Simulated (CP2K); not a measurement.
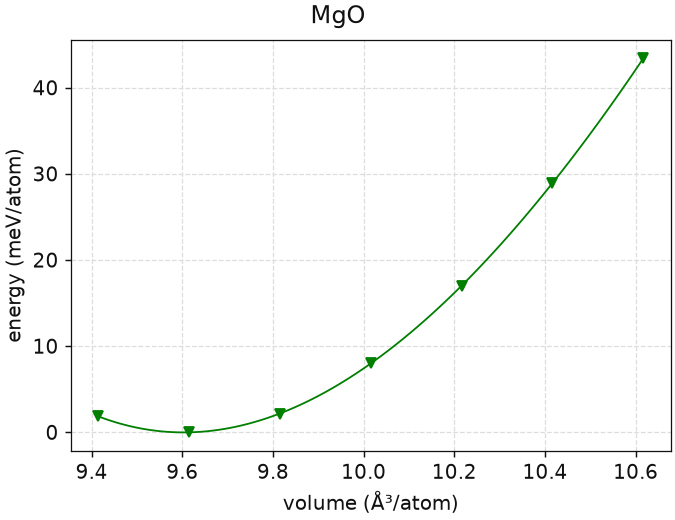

The plot gives the computed energy against volume for MgO, space group P-6m2 (No. 187).

Structure:
```
Mg O
1.0
     2.93802    0.00000    0.00000
    -1.46901    2.54440    0.00000
     0.00000    0.00000    2.67968
Mg O
1 1
Direct
  0.00000 0.00000 0.00000
  0.33333 0.66667 0.50000
```

Method: DFT in Gaussian orbitals with a plane-wave density, no spin polarisation; energies at scaled volumes of the given cell, shape and fractions fixed, counted from the fit's minimum, third-order Birch-Murnaghan fit (CP2K 2026.2). Level: LDA.

k mesh 10×10×10; occupations Gaussian; smearing width 0.05 eV; potentials GTH PADE with UZH TZVP basis; density cutoff 19050 eV; program settings ngrids 5, basis sets Mg TZVP-MOLOPT-PBE-GTH-q10, basis sets O TZVP-MOLOPT-PBE-GTH-q6, cutoff ry 1400 Ry, rel cutoff ry 60 Ry.

From this curve and the settings, what does the calculation give for the pressure at the same points?

The pressure falls from 3.20 GPa at volume 9.41 Å³/atom to −12.57 GPa at 10.62 Å³/atom, and changes sign near 9.60 Å³/atom.

```tsv
volume (Å³/atom)	pressure (GPa)
9.41	3.20
9.62	-0.18
9.82	-3.21
10.02	-5.94
10.22	-8.39
10.42	-10.59
10.62	-12.57
```

Keep in mind: shape and atomic fractions are frozen while scaling, which makes layered, chain and framework solids too stiff.

The LDA equation of state behind this (2 atoms in its input) needed 5.8 min on one thread of Intel Xeon Platinum 8259CL (Skylake/Cascade Lake). The host was shared with other jobs.
